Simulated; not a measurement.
**Where Pb_Ga puts its levels in the gap of GaN (P6_3mc)**

Charge states of Pb_Ga in GaN (P6_3mc), set against the band edges. Model: a cell of 72 host atoms with 1 Ga taken out and 1 Pb put in.

Main program and level: unnamed code; place-levels on r2SCAN runs: charge-transition levels and formation energies with image-charge correction and potential alignment at the atomic sites; PAW set soft_1.

**What experiment says.**

For GaN, wurtzite (quoted literature value, sample not specified), “Momentum selectivity and anisotropy effects in the nitrogen K-edge resonant inelastic X-ray scattering from GaN” (2004, arxiv:cond-mat/0412304) quotes earlier work: band gap (experimental optical band gap (direct, Gamma)) 3.4 eV [Rounded literature optical gap quoted in passing for comparison with the calculation …].

## 1. The structure

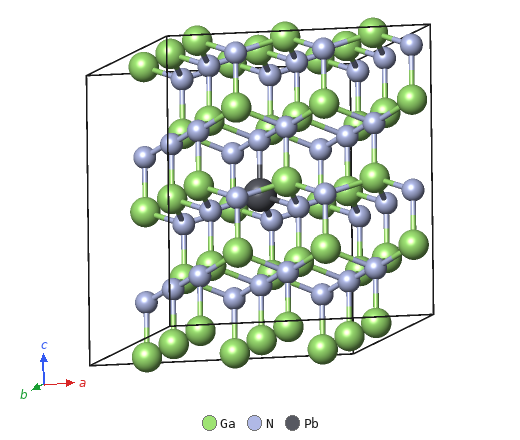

Start, viewed slightly off an axis; gallium green, nitrogen light blue, lead dark grey. Some periodic images of atoms are drawn too.

The cell holds 72 atoms: 35 Ga, 36 N and 1 Pb. Its edges and angles: a = 9.550 Å, b = 9.550 Å, c = 10.368 Å, α = 90.0°, β = 90.0°, γ = 120.0°. It derives from GaN (space group P6_3mc). Nearest the centre at fractional (0.444, 0.556, 0.500): Pb34 at 0.00 Å, N11 at 1.95 Å, N43 at 1.95 Å, N35 at 1.95 Å, N40 at 1.95 Å, Ga9 at 3.18 Å, Ga13 at 3.18 Å, Ga41 at 3.18 Å.

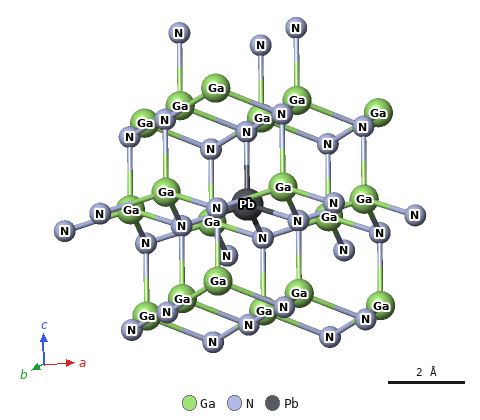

The atoms within 5 Å of the centre.

Structure file:

```xyz
72
Lattice="9.5498 0.0000 0.0000 -4.7749 8.2704 0.0000 0.0000 0.0000 10.3677" Properties=species:S:1:pos:R:3 pbc="T T T"
Ga    1.5916    0.9189    2.5873
Ga    0.0000    1.8379    5.1792
N     1.5916    0.9189    4.5405
N     0.0000    1.8379    1.9486
Ga    1.5916    0.9189    7.7711
Ga    0.0000    1.8379   10.3630
N     1.5916    0.9189    9.7243
N     0.0000    1.8379    7.1324
Ga    0.0000    3.6757    2.5873
Ga   -1.5916    4.5947    5.1792
N     0.0000    3.6757    4.5405
N    -1.5916    4.5947    1.9486
Ga    0.0000    3.6757    7.7711
Ga   -1.5916    4.5947   10.3630
N     0.0000    3.6757    9.7243
N    -1.5916    4.5947    7.1324
Ga   -1.5916    6.4325    2.5873
Ga   -3.1833    7.3515    5.1792
N    -1.5916    6.4325    4.5405
N    -3.1833    7.3515    1.9486
Ga   -1.5916    6.4325    7.7711
Ga   -3.1833    7.3515   10.3630
N    -1.5916    6.4325    9.7243
N    -3.1833    7.3515    7.1324
Ga    4.7749    0.9189    2.5873
Ga    3.1833    1.8379    5.1792
N     4.7749    0.9189    4.5405
N     3.1833    1.8379    1.9486
Ga    4.7749    0.9189    7.7711
Ga    3.1833    1.8379   10.3630
N     4.7749    0.9189    9.7243
N     3.1833    1.8379    7.1324
Ga    3.1833    3.6757    2.5873
Pb    1.5916    4.5947    5.1792
N     3.1833    3.6757    4.5405
N     1.5916    4.5947    1.9486
Ga    3.1833    3.6757    7.7711
Ga    1.5916    4.5947   10.3630
N     3.1833    3.6757    9.7243
N     1.5916    4.5947    7.1324
Ga    1.5916    6.4325    2.5873
Ga    0.0000    7.3515    5.1792
N     1.5916    6.4325    4.5405
N     0.0000    7.3515    1.9486
Ga    1.5916    6.4325    7.7711
Ga    0.0000    7.3515   10.3630
N     1.5916    6.4325    9.7243
N     0.0000    7.3515    7.1324
Ga    7.9582    0.9189    2.5873
Ga    6.3665    1.8379    5.1792
N     7.9582    0.9189    4.5405
N     6.3665    1.8379    1.9486
Ga    7.9582    0.9189    7.7711
Ga    6.3665    1.8379   10.3630
N     7.9582    0.9189    9.7243
N     6.3665    1.8379    7.1324
Ga    6.3665    3.6757    2.5873
Ga    4.7749    4.5947    5.1792
N     6.3665    3.6757    4.5405
N     4.7749    4.5947    1.9486
Ga    6.3665    3.6757    7.7711
Ga    4.7749    4.5947   10.3630
N     6.3665    3.6757    9.7243
N     4.7749    4.5947    7.1324
Ga    4.7749    6.4325    2.5873
Ga    3.1833    7.3515    5.1792
N     4.7749    6.4325    4.5405
N     3.1833    7.3515    1.9486
Ga    4.7749    6.4325    7.7711
Ga    3.1833    7.3515   10.3630
N     4.7749    6.4325    9.7243
N     3.1833    7.3515    7.1324
```

Screening for the image-charge correction: ε∞ = (5.83, 5.83, 6.02), ε0 = (10.10, 10.10, 11.19), computed on the host (DFPT, PBEsol, on the r2SCAN cell), and a cell off the functional's own equilibrium shifts the ionic part.

The cell's shortest repeat is 9.5 Å.

## 2. What was run first

Levels follow from differences of total energies between charge states, each relaxed by itself.

Each atom starts 0.05 Å or so off its site in a random direction: a symmetric start keeps its symmetry, and would miss off-centre moves and Jahn–Teller distortions. Forces are taken at one point at (¼, ¼, ¼). The cell holds 1 electron more than the neutral one, with a uniform background that keeps it neutral on the whole.

The sampling was tested on the host first: at the k-points planned (1x1x1 shifted 0.25 0.25 0.25) its energy lies -0.023 eV an atom from the dense-mesh value, a large miss, so this sampling is coarse for the host.

One state's input; the others differ in charge, spin, start and seed, and in occupations where the table says so.

Input file qm1.relax/input.yaml:

```yaml
crystal:
  lattice:
    - [9.54981763, 0.0, 0.0]
    - [-4.77490882, 8.27038467, 0.0]
    - [0.0, 0.0, 10.36766323]
  atoms:
    - { symbol: Ga, position: [0.22222222, 0.11111111, 0.24955312] }
    - { symbol: Ga, position: [0.11111111, 0.22222222, 0.49955312] }
    - { symbol: "N", position: [0.22222222, 0.11111111, 0.43794688] }
    - { symbol: "N", position: [0.11111111, 0.22222222, 0.18794688] }
    - { symbol: Ga, position: [0.22222222, 0.11111111, 0.74955312] }
    - { symbol: Ga, position: [0.11111111, 0.22222222, 0.99955312] }
    - { symbol: "N", position: [0.22222222, 0.11111111, 0.93794688] }
    - { symbol: "N", position: [0.11111111, 0.22222222, 0.68794688] }
    - { symbol: Ga, position: [0.22222222, 0.44444444, 0.24955312] }
    - { symbol: Ga, position: [0.11111111, 0.55555556, 0.49955312] }
    - { symbol: "N", position: [0.22222222, 0.44444444, 0.43794688] }
    - { symbol: "N", position: [0.11111111, 0.55555556, 0.18794688] }
    - { symbol: Ga, position: [0.22222222, 0.44444444, 0.74955312] }
    - { symbol: Ga, position: [0.11111111, 0.55555556, 0.99955312] }
    - { symbol: "N", position: [0.22222222, 0.44444444, 0.93794688] }
    - { symbol: "N", position: [0.11111111, 0.55555556, 0.68794688] }
    - { symbol: Ga, position: [0.22222222, 0.77777778, 0.24955312] }
    - { symbol: Ga, position: [0.11111111, 0.88888889, 0.49955312] }
    - { symbol: "N", position: [0.22222222, 0.77777778, 0.43794688] }
    - { symbol: "N", position: [0.11111111, 0.88888889, 0.18794688] }
    - { symbol: Ga, position: [0.22222222, 0.77777778, 0.74955312] }
    - { symbol: Ga, position: [0.11111111, 0.88888889, 0.99955312] }
    - { symbol: "N", position: [0.22222222, 0.77777778, 0.93794688] }
    - { symbol: "N", position: [0.11111111, 0.88888889, 0.68794688] }
    - { symbol: Ga, position: [0.55555556, 0.11111111, 0.24955312] }
    - { symbol: Ga, position: [0.44444444, 0.22222222, 0.49955312] }
    - { symbol: "N", position: [0.55555556, 0.11111111, 0.43794688] }
    - { symbol: "N", position: [0.44444444, 0.22222222, 0.18794688] }
    - { symbol: Ga, position: [0.55555556, 0.11111111, 0.74955312] }
    - { symbol: Ga, position: [0.44444444, 0.22222222, 0.99955312] }
    - { symbol: "N", position: [0.55555556, 0.11111111, 0.93794688] }
    - { symbol: "N", position: [0.44444444, 0.22222222, 0.68794688] }
    - { symbol: Ga, position: [0.55555556, 0.44444444, 0.24955312] }
    - { symbol: Pb, position: [0.44444444, 0.55555556, 0.49955312] }
    - { symbol: "N", position: [0.55555556, 0.44444444, 0.43794688] }
    - { symbol: "N", position: [0.44444444, 0.55555556, 0.18794688] }
    - { symbol: Ga, position: [0.55555556, 0.44444444, 0.74955312] }
    - { symbol: Ga, position: [0.44444444, 0.55555556, 0.99955312] }
    - { symbol: "N", position: [0.55555556, 0.44444444, 0.93794688] }
    - { symbol: "N", position: [0.44444444, 0.55555556, 0.68794688] }
    - { symbol: Ga, position: [0.55555556, 0.77777778, 0.24955312] }
    - { symbol: Ga, position: [0.44444444, 0.88888889, 0.49955312] }
    - { symbol: "N", position: [0.55555556, 0.77777778, 0.43794688] }
    - { symbol: "N", position: [0.44444444, 0.88888889, 0.18794688] }
    - { symbol: Ga, position: [0.55555556, 0.77777778, 0.74955312] }
    - { symbol: Ga, position: [0.44444444, 0.88888889, 0.99955312] }
    - { symbol: "N", position: [0.55555556, 0.77777778, 0.93794688] }
    - { symbol: "N", position: [0.44444444, 0.88888889, 0.68794688] }
    - { symbol: Ga, position: [0.88888889, 0.11111111, 0.24955312] }
    - { symbol: Ga, position: [0.77777778, 0.22222222, 0.49955312] }
    - { symbol: "N", position: [0.88888889, 0.11111111, 0.43794688] }
    - { symbol: "N", position: [0.77777778, 0.22222222, 0.18794688] }
    - { symbol: Ga, position: [0.88888889, 0.11111111, 0.74955312] }
    - { symbol: Ga, position: [0.77777778, 0.22222222, 0.99955312] }
    - { symbol: "N", position: [0.88888889, 0.11111111, 0.93794688] }
    - { symbol: "N", position: [0.77777778, 0.22222222, 0.68794688] }
    - { symbol: Ga, position: [0.88888889, 0.44444444, 0.24955312] }
    - { symbol: Ga, position: [0.77777778, 0.55555556, 0.49955312] }
    - { symbol: "N", position: [0.88888889, 0.44444444, 0.43794688] }
    - { symbol: "N", position: [0.77777778, 0.55555556, 0.18794688] }
    - { symbol: Ga, position: [0.88888889, 0.44444444, 0.74955312] }
    - { symbol: Ga, position: [0.77777778, 0.55555556, 0.99955312] }
    - { symbol: "N", position: [0.88888889, 0.44444444, 0.93794688] }
    - { symbol: "N", position: [0.77777778, 0.55555556, 0.68794688] }
    - { symbol: Ga, position: [0.88888889, 0.77777778, 0.24955312] }
    - { symbol: Ga, position: [0.77777778, 0.88888889, 0.49955312] }
    - { symbol: "N", position: [0.88888889, 0.77777778, 0.43794688] }
    - { symbol: "N", position: [0.77777778, 0.88888889, 0.18794688] }
    - { symbol: Ga, position: [0.88888889, 0.77777778, 0.74955312] }
    - { symbol: Ga, position: [0.77777778, 0.88888889, 0.99955312] }
    - { symbol: "N", position: [0.88888889, 0.77777778, 0.93794688] }
    - { symbol: "N", position: [0.77777778, 0.88888889, 0.68794688] }
  host:
    repeats: [3, 3, 2]
    atoms:
      - { symbol: Ga, position: [0.66666667, 0.33333333, 0.49910624] }
      - { symbol: Ga, position: [0.33333333, 0.66666667, 0.99910624] }
      - { symbol: "N", position: [0.66666667, 0.33333333, 0.87589376] }
      - { symbol: "N", position: [0.33333333, 0.66666667, 0.37589376] }
total_charge: -1
basis:
  ecutwfc: 500
  xc_grid: 2
hamiltonian:
  xc: r2scan
  pseudopotentials: { kind: paw, paw: { folder: soft_1 } }
kpoints:
  mp_grid: { grid: [1, 1, 1], shift: [0.25, 0.25, 0.25] }
scf:
  occupations: { method: fixed }
  max_iter: 100
output:
  forces: true
  charged_corrections:
    epsilon: [5.83, 5.83, 6.02]
    static_epsilon: [10.1, 10.1, 11.19]
    defect_position: [0.444444, 0.555556, 0.499553]
relax:
  f_tol: 0.02
  max_steps: 80
  random_displacement: { amplitude: 0.05, seed: 2140 }
checkpoint:
  write: "../qm1.relax.run"
  compress: false
  write_wavefunctions: true
  write_every: 100000
```

Started as:

```bash
dft run input.yaml --threads 4 --pin off --max-ram 15073MiB --backend cpu --events-out ev --progress --plain --runs-dir out
```

The relaxed structure is kept and the sampling changed to a 2×2×2 shifted mesh.

The run of this state that the levels use, under r2SCAN:

Input file qm1.point/input.yaml:

```yaml
crystal:
  checkpoint: "../qm1.relax.run"
  host: checkpoint
total_charge: -1
basis:
  ecutwfc: 500
  xc_grid: 2
hamiltonian:
  xc: r2scan
  pseudopotentials: { kind: paw, paw: { folder: soft_1 } }
kpoints:
  mp_grid: { grid: [2, 2, 2], shift: [0.5, 0.5, 0.5] }
scf:
  occupations: { method: fermi_dirac, width: 0.01 }
  max_iter: 100
output:
  forces: true
  eigenvalues: true
  charged_corrections:
    epsilon: [5.83, 5.83, 6.02]
    static_epsilon: [10.1, 10.1, 11.19]
    defect_position: [0.444444, 0.555556, 0.499553]
  eigenstates: { localisation: true }
  populations: true
  band_densities: [{ bands: [v1, v1] }, { bands: [c1, c1] }]
  write_density: true
  write_potential: true
  volumetric_format: npy
  elf: true
checkpoint:
  read: "../qm1.relax.run"
  write: "../qm1.point.run"
  compress: false
  write_wavefunctions: false
  write_every: 100000
```

Relaxations under r2SCAN at one point at (¼, ¼, ¼); times on 4 threads of Arm Neoverse V2, shared host:

```tsv
charge	moment (μB)	occupations	outcome	steps	largest displacement against the far atoms (Å)	time
−1	0	fixed	converged	11	0.77	4.9 min
0	1	fixed	converged	7	0.35	7.4 min
+1	0	fixed	converged	5	0.19	2.5 min
+1	2	fixed	converged	6	0.33	6.5 min
```

Single points under r2SCAN at a 2×2×2 shifted mesh; times on 4 threads of Arm Neoverse V2, shared host:

```tsv
charge	moment (μB)	occupations	outcome	time
−1	0	fermi-dirac	converged	3.1 min
0	1	fermi-dirac	converged	5.5 min
+1	0	fermi-dirac	converged	2.8 min
+1	2	fermi-dirac	converged	7 min
```

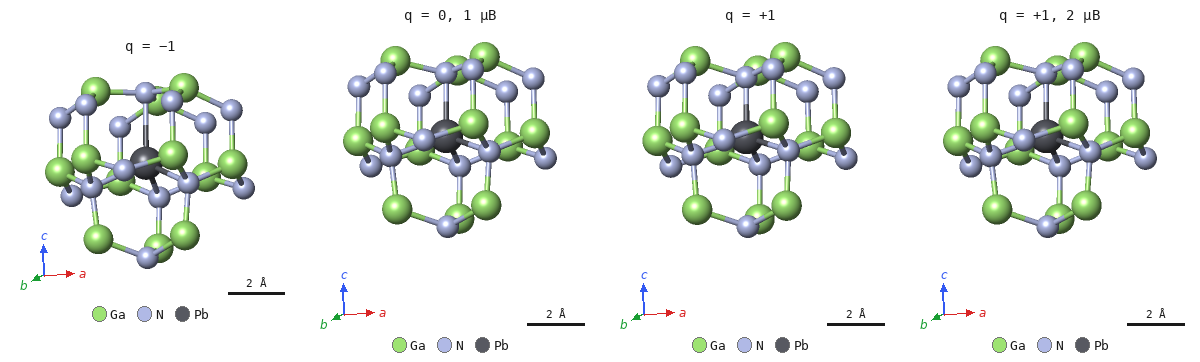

The structures near the centre after relaxation with r2SCAN, by charge.

Distances (Å) from Pb34 to the nearest atoms after relaxation with r2SCAN:

```tsv
charge	moment (μB)	1.	2.	3.	4.	5.	6.
−1	0	N 2.28	N 2.28	N 2.28	N 2.56	Ga 3.16	Ga 3.17
0	1	N 2.22	N 2.22	N 2.22	N 2.27	Ga 3.21	Ga 3.21
+1	0	N 2.12	N 2.13	N 2.13	N 2.14	N 3.20	Ga 3.23
+1	2	N 2.22	N 2.23	N 2.25	N 2.25	Ga 3.22	Ga 3.22
```

(Continued in part 2 of 2.)

[Logs are printed without paths, hosts, clocks, repeated set-up lines and the standing remarks that a program may print on its own settings, such as how far it seeks lower states.]

[Hosts, paths, dates, database ids (printed as entryN), source tags and the programs' standing remarks are cut or masked in the printed files.]

[Where a table of states has a column of steps, it counts the stored structures, which are thinned; the runs took as many ionic steps or more.]

[A defect's name tells the site on which it was built; relaxed atoms can leave that site.]

[For some hosts the program warned that the k-mesh of the response run may be too coarse for force constants and the static dielectric constant; such warnings are not shown here.]
